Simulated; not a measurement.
# AlAs (quintet): trial inputs and their diagnosis

2 inputs are run for AlAs (quintet) as typed; the log has to tell whether the result can be used and what must change.

The runs use an electronic-structure code, Gaussian basis; the settings change from run to run.

24 further runs of the same task are left out: 6 for a known fault of the program, 9 that didn't finish, 9 set aside as unsound or not needed.

## (1) What is computed

The geometry is a PBE0/def2-TZVP stationary point (not a proven minimum) of the parent state, kept for this charge and spin. No spin-orbit coupling is included. The filled d shell of As may be among the frozen orbitals whatever the setting's name suggests; the logs give the count.

2 atoms, charge 0, spin multiplicity 5.

Atoms are counted from 1 here; the program's logs count them from 0.

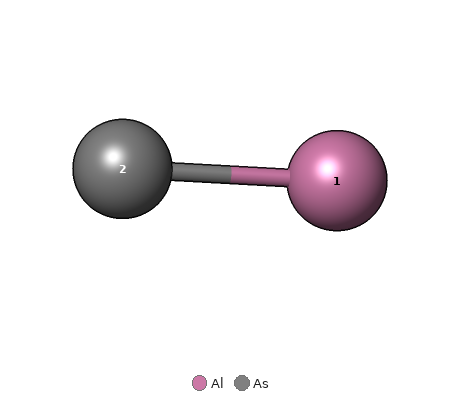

The structure; aluminium pink, arsenic grey; atoms are numbered from 1 in the order of the file.

## (2) Input 1

The input, in.yaml:

```yaml
crystal:
  periodic: [false, false, false]
  atoms:
    - {symbol: Al, position_ang: [0.000000, 0.000000, 0.000000]}
    - {symbol: As, position_ang: [0.000000, 0.000000, 2.305200]}
basis:
  gaussian: {orbitals: def2-SVP}
correlation: {method: fic_mrcisd_q, electrons: outside_noble_gas, active_space: {window: {electrons: 6, orbitals: 6}}}
magnetization: {spin_polarized: true, initial_magnetization: 4}
```

Command:

```console
> dft run in.yaml --threads 1 --pin off --events-out ev --progress --plain --max-ram 2393MiB
```

Output:

```text
Error: invalid value for `correlation.active_space`: it starts from restricted Hartree–Fock orbitals; set hamiltonian.xc: hf without magnetization.spin_polarized
```

It took 0.03 s on 1 thread of Intel Xeon at 2.50GHz, shared host.

**Diagnosis.** The run was refused. An active space is asked on unrestricted orbitals. Cure: drop spin_polarized: true.

## (3) Input 2

The input, in.yaml:

```yaml
crystal:
  periodic: [false, false, false]
  atoms:
    - {symbol: Al, position_ang: [0.000000, 0.000000, 0.000000]}
    - {symbol: As, position_ang: [0.000000, 0.000000, 2.305200]}
basis:
  gaussian: {orbitals: 6-31G, fitting: {mean_field: def2-universal-jkfit}, point_charges: [{charge: 1.00, position_ang: [3.725, -0.185, -0.086]}]}
magnetization: {spin_polarized: false, initial_magnetization: 4}
correlation: {method: sc_nevpt2, electrons: outside_noble_gas, active_space: {window: {electrons: 6, orbitals: 6}, states: [{multiplicity: 5, irrep: E1u, weights: [1]}]}}
```

Launched as before.

Output:

```text
Functional definition: HF
  name "HF"
  cite "Fock, Z. Phys. 61, 126 (1930) doi:10.1007/BF01340294"
  parent pbe
  exchange = exact_x
  correlation = 0
the irreps are read with x along [0.000, 0.000, 1.000], y along [0.999, -0.050, 0.000] and z along [0.050, 0.999, -0.000] of the geometry given
394 factors; integrals over basis functions are off by at most 2.6e-3 eV
mean field evaluation 1: about -67366.2246 eV, gradient 6.9e0 eV
mean field evaluation 2: about -67366.8564 eV, gradient 4.7e0 eV
mean field evaluation 4: about -67366.9775 eV, gradient 5.7e-1 eV
mean field evaluation 8: about -67367.0034 eV, gradient 1.1e-4 eV
mean field evaluation 16: about -67366.4276 eV, gradient 3.8e-1 eV
mean field evaluation 32: about -67367.0034 eV, gradient 1.7e-6 eV
mean field -67367.00339263 eV, -2475.6917116843 hartree, gradient 1.7e-6 eV, S^2 6.000000; 6 other end points of the search recorded, 0 dependent functions left out
reference -67367.00339263 eV, -2475.6917116843 hartree; 25, 21 occupied and 17, 21 virtual orbitals, 394 factors
Error: the irrep E1u is not accepted for these orbitals, which take A', A'', or 1 to 2
```

It took 4.6 s on 1 thread of Intel Xeon at 2.50GHz, shared host.

Diagnosis: The run stopped with an error. The symmetry label isn't in the molecule's group. Cure: name an irrep that the log lists.

## (4) How the runs ended

```csv
input,level,ended,cause,time
1,"MRCISD+Q(6,6)/def2-SVP",refused,an active space is asked on unrestricted orbitals,0.03 s
2,"NEVPT2(6,6)/6-31G",stopped by an error,the symmetry label isn't in the molecule's group,4.6 s
```

1 refused, 1 stopped by an error.
